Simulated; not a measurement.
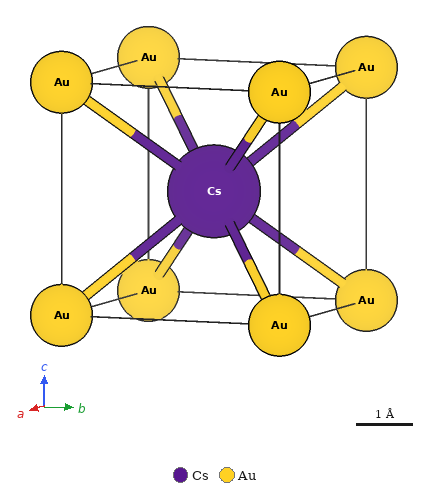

The structure as given in the input (ball-and-stick view of the cell of the calculation, seen slightly off an axis).

Field-gradient calculation of CsAu

- system: CsAu (Pm-3m, 2 atoms in the cell)
- method: DFT, PBE, plane waves, PAW, no spin polarisation

Some settings of this run were made unusual or wrong on purpose.

**Input**
```yaml
crystal:
  lattice:
    - [4.258, 0.0, 0.0]
    - [0.0, 4.258, 0.0]
    - [0.0, 0.0, 4.258]
  atoms:
    - { symbol: Cs, position: [0.5, 0.5, 0.5] }
    - { symbol: Au, position: [0.0, 0.0, 0.0] }
kpoints:
  mp_grid: { grid: [7, 7, 7] }
scf:
  occupations: { method: methfessel_paxton, width: 5.0 }
  max_iter: 50
hamiltonian:
  xc: pbe
  pseudopotentials: { kind: paw }
output:
  forces: true
  stress: true
  populations: true
  efg:
    quadrupole_moments_barn: { Cs: -0.00343, Au: 0.547 }
    contact_densities: true
```

Machine: 1 thread of Arm Neoverse V1, 24 GiB of memory available, shared host.

Launch command:
```bash
dft run input.yaml --threads 1 --pin off --max-ram 2560MiB --backend cpu --events-out ev --progress --plain --runs-dir out
```

**The program's output**
```
band count auto-derived: 44 (N_el = 28.0; filled up to band 14; 18 by the electrons, moments and atoms)
Cs, Au: output.efg is read without spin–orbit coupling, which moves field gradients at and beside such atoms by some per cent and up to a factor of two; PAW files take it under magnetization.noncollinear and magnetization.spin_orbit
Engine: dft, aarch64-unknown-linux-gnu
Pseudopotentials: kind: paw
Pseudopotential: Cs, paw, valence charge 9, recommended cutoff 420 eV (normal), Cs.paw
Pseudopotential: Au, paw, valence charge 19, recommended cutoff 420 eV (normal), Au.paw
Functional definition: PBE
  parameter kappa = 0.804
  parameter beta = 0.06672455060314922
  exchange = pbe_x(kappa = kappa, mu = beta*pi^2/3)
  correlation = pbe_c(beta = beta)
Crystal: 2 atoms, lattice volume = 77.200 Å³
Basis set: ecut = 420 eV, 1503 PW (Γ), exchange–correlation on 60×60×60 points (8 copies of the dense FFT grid, shifted against one another)
Bands: 44, of which v1, the nominal top of the filled ones, is band 14 counted from 1 (13 counted from 0)
Symmetry: 48 space group operations
Space group: Pm-3m (ITA 221), of the structure as read, at distance tolerance 4.3e-5 Å
k-points: 20 of 343
Non-local potential: Cs, projectors of the file, l = 0: 3, l = 1: 2, l = 2: 2, l = 3: 2
Non-local potential: Au, projectors of the file, l = 0: 3, l = 1: 2, l = 2: 2, l = 3: 1
PAW form: soft (Blöchl's): semilocal exchange-correlation on the pseudo side does not see the compensation charge
PAW one-centre angular grid: Cs, 194 points (default); XC on 64 Gauss nodes
PAW one-centre angular grid: Au, 590 points (default); XC on 64 Gauss nodes
Initial density: superposition of atomic densities (neutral atoms: chi_scale 0, normalization atom), corrected by the library's trained network
Initial wavefunctions: pseudopotential atomic-orbital guess
Functional: x = pbe(κ = 0.804, μ = 0.2195149727645171), c = pbe(β = 0.06672455060314922)
SCF iter   1: F=—  HF=-18818.552561 eV  |F-HF|=—  |Δ(HF+E_count)|=         —  Δρ=2.29e-2  dr2=9.10e-1  ethr=1.77e-3  ⟨swp⟩=11.0  Hψ=5417  notcnv=0
preconditioner: auto → Kerker (q_TF=auto, 2.304 Å⁻¹)  [metal: Δε(μ)=1.694 eV  Ē_g=18.203 eV  σ=5.000 eV  W_gap=0.27  n_scr=18 (ndim 8)  ℏωp=17.9 eV  f_vac=0.000  D(μ)=1.59/eV (n_scr^D=6)]
SCF iter   2: F=—  HF=-18818.455956 eV  |F-HF|=—  |Δ(HF+E_count)|=   9.66e-2  S|Δr|=    0.00e0  Δρ=1.32e-2  dr2=3.52e-1  ethr=1.77e-3  ⟨swp⟩=1.0  Hψ=1040  notcnv=0
SCF iter   3: F=—  HF=-18818.391532 eV  |F-HF|=—  |Δ(HF+E_count)|=   6.44e-2  S|Δr|=    0.00e0  Δρ=2.93e-3  dr2=2.40e-2  ethr=1.26e-3  ⟨swp⟩=1.0  Hψ=880  notcnv=0
SCF iter   4: F=—  HF=-18818.385695 eV  |F-HF|=—  |Δ(HF+E_count)|=   5.84e-3  S|Δr|=    0.00e0  Δρ=1.11e-3  dr2=1.90e-3  ethr=8.56e-5  ⟨swp⟩=1.0  Hψ=1040  notcnv=0
SCF iter   5: F=—  HF=-18818.385197 eV  |F-HF|=—  |Δ(HF+E_count)|=   4.98e-4  S|Δr|=    0.00e0  Δρ=3.66e-4  dr2=1.20e-4  ethr=6.78e-6  ⟨swp⟩=2.1  Hψ=1453  notcnv=0
SCF iter   6: F=—  HF=-18818.385244 eV  |F-HF|=—  |Δ(HF+E_count)|=   4.67e-5  S|Δr|=    0.00e0  Δρ=1.02e-4  dr2=9.40e-6  ethr=4.29e-7  ⟨swp⟩=2.8  Hψ=1321  notcnv=0
SCF iter   7: F=—  HF=-18818.385249 eV  |F-HF|=—  |Δ(HF+E_count)|=   5.49e-6  S|Δr|=    0.00e0  Δρ=1.76e-5  dr2=2.59e-7  ethr=3.36e-8  ⟨swp⟩=2.4  Hψ=1263  notcnv=0
SCF iter   8: F=-18818.385249 eV  HF=-18818.385249 eV  |F-HF|=7.53e-9  |Δ(HF+E_count)|=   4.11e-7  S|Δr|=    0.00e0  Δρ=3.80e-6  dr2=1.50e-8  ethr=3.57e-10  ⟨swp⟩=9.3  Hψ=3869  notcnv=0
SCF 1 converged in 8 iterations: F = -18818.385249 eV  dr2 = 1.50e-8
  greatest PAW one-centre occupation: 1.000 electrons in one spin orbital (limit 2), on the Au atom at site 1 (counted from 0), in its partial waves of l = 0
SCF converged after 8 iterations
Stability not checked: this state was not tested for a lower state beside it, because cold or Methfessel-Paxton smearing, or corrected tetrahedra, fill the levels in a way that the test cannot read (fill_not_monotonic; see scf.lower_state_search)
Free energy (F): -18818.385249 eV
Harris-Foulkes:  -18818.385249 eV  (|F-HF|=7.53e-9)
Internal energy: -18820.723623 eV  (E = F + TS)
E sigma→0 (E₀):  -18818.969843 eV
Entropy (-TS):   2.338373 eV (1169.187 meV/atom)
Fermi energy:    7.850272 eV
Step filling:    the computed levels leave a gap of 1.9097 eV = 0.4 smearing widths at the electron count; against every level under it full and every level over it empty, smearing changes F+E_penalty+E_count by +2452.739 meV and its σ→0 estimate by +1868.146 meV
--- Per-component energies (eV) ---
  E_band       = -469.074149
  E_kinetic    = 747.227797
  E_local      = -3287.853119  (includes V_loc(G=0)·N_el)
  E_nonlocal   = 103.264712
  E_hartree    = 1376.167273
  E_xc         = -401.838644
  E_vxc        = -400.740078  (∫ρ·V_xc dr)
  E_paw        = -14773.420697  (= ΣΔE_a)
  E_vpaw       = -383.314203  (= ΣTr[D̂ρ^β])
  E_aug_tail   = 0.001416  (compensation charges beyond the density's cutoff)
  E_ewald      = -2584.272361
  E_smearing   = 2.338373  (= −TS)
  E_closure    = 0.000000  (closes the sum)
  Σ components = -18818.385249   (vs F -18818.385249, Δ=0.00e0)
--- Forces (eV/Å), atoms counted from 1 ---
  atom   1  Cs    -0.00000000    -0.00000000    -0.00000000
  atom   2  Au    -0.00000000     0.00000000     0.00000000
  max |Σ_I F_I| component: 3.68e-30 eV/Å
--- Stress (GPa, compression-positive) ---
        0.146298      -0.000000       0.000000
        0.000000       0.146298       0.000000
        0.000000       0.000000       0.146298
  P = ⅓ Tr σ = 0.1463 GPa (1.463 kbar)
--- PAW observables at the nuclei: V_zz in 10²¹ V/m², potentials from the cell's mean, atoms counted from 1 ---
  atom   1  Cs V_zz =    +0.000000   η = 0.0000   by run symmetry: forbidden   C_q = -0.0000 MHz
            electrostatic potential = -9376.509807 V   contact ρ = 1900617.747840 e/Å³
  atom   2  Au V_zz =    +0.000000   η = 0.0000   by run symmetry: forbidden   C_q = +0.0000 MHz
            electrostatic potential = -16448.498402 V   contact ρ = 13078929.712362 e/Å³
--- Band table (eV; the first three rows and the last of 20) ---
  k-point 0: bands = ["-97.4312", "-48.8584", "-48.8584", "-48.8584", "-14.0597", "-0.6518", "-0.6518", "-0.6518", "3.8290", "3.8808", "3.8808", "4.2328", "4.2328", "4.2328", "11.1754", "11.1754", "13.4280", "13.4280", "13.4280", "15.4935", "15.4935", "15.4935", "15.9981", "18.0853", "18.0853", "18.0853", "20.2744", "20.2744", "20.6726", "22.2768", "22.2768", "22.2768", "25.2454", "25.2454", "25.2454", "25.2964", "25.2964", "25.2964", "27.8291", "27.8291", "27.8291", "29.0928", "29.1514", "29.5858"]
  k-point 1: bands = ["-97.4312", "-48.8585", "-48.8584", "-48.8584", "-14.0492", "-0.8474", "-0.6438", "-0.6438", "3.8943", "3.9551", "4.1221", "4.2375", "4.2383", "4.2383", "10.9291", "11.1880", "12.8962", "12.8962", "12.9490", "15.4680", "15.9721", "15.9721", "17.0218", "17.3687", "18.6101", "18.6101", "20.5447", "20.6208", "21.1913", "22.0683", "22.0683", "22.0939", "24.0863", "24.5170", "24.5170", "25.2683", "25.2683", "25.3493", "27.6706", "28.6413", "28.8778", "28.8778", "29.5887", "29.6585"]
  k-point 2: bands = ["-97.4312", "-48.8586", "-48.8584", "-48.8584", "-14.0255", "-1.2311", "-0.6256", "-0.6256", "3.9250", "4.1153", "4.2480", "4.2526", "4.2526", "4.8484", "9.6045", "11.2188", "12.1008", "12.1008", "13.7482", "15.4106", "16.4334", "16.8631", "16.8631", "18.0996", "19.6380", "19.6380", "20.5121", "20.8594", "21.0599", "21.4039", "21.4039", "22.5254", "23.4121", "23.8306", "23.8306", "25.3459", "25.3459", "25.7385", "27.4945", "27.5129", "29.9904", "30.4625", "30.4625", "30.5893"]
  k-point 19: bands = ["-97.4312", "-48.8587", "-48.8587", "-48.8587", "-13.9109", "-1.1837", "-1.1837", "-1.1826", "4.2170", "4.2719", "4.2719", "4.4098", "4.4098", "6.3449", "8.7761", "8.7761", "9.3557", "15.3084", "15.3084", "15.3485", "17.8795", "17.8795", "18.9290", "19.2800", "19.2800", "19.9309", "20.7792", "20.7894", "20.7894", "21.3882", "21.3882", "21.4122", "21.7590", "25.0162", "25.0162", "25.4616", "25.5855", "25.7126", "25.7126", "29.1581", "29.1581", "29.4546", "30.3526", "30.3688"]
--- Löwdin populations: 2 sites ---
  site symbol       q [e]
     0     Cs      8.6265
     1     Au     19.1336
  spilling = 0.008568 (of n_electrons = 28.000000)
```

**File populations.tsv**
```
# site	symbol	l	j	q
# orbitals = lowdin
# n_electrons = 28.000000
# spilling = 0.008568
0	Cs	0_5S	-	1.954933
0	Cs	0_6S	-	0.627257
0	Cs	1_5P	-	6.044332
1	Au	0_5S	-	1.990959
1	Au	0_6S	-	1.466225
1	Au	1_5P	-	5.996919
1	Au	2_5D	-	9.679461
```

**Outcome**

| quantity | value |
| --- | --- |
| outcome | converged |
| space group (tolerance 0.01 Å) | Pm-3m (221) |
| electrons treated | 28 |
| free energy | −18818.3852 eV |
| Fermi energy | 7.850 eV |
| pressure | 0.15 GPa |
| field gradient V_zz (10²¹ V/m²) | zero at all sites |
| largest force (length of the vector) | under 0.001 eV/Å |
| wall time | 6.9 s |
| peak memory | 0.42 GiB |

**Diagnosis**

The input was spoiled on purpose: a smearing of electronvolts (`scf.occupations`). So wide a smearing fills empty bands and washes out gaps and moments. The program still converged, but the numbers can't be taken as results for the intended system. Warnings of the run: the field gradients leave out spin–orbit coupling.
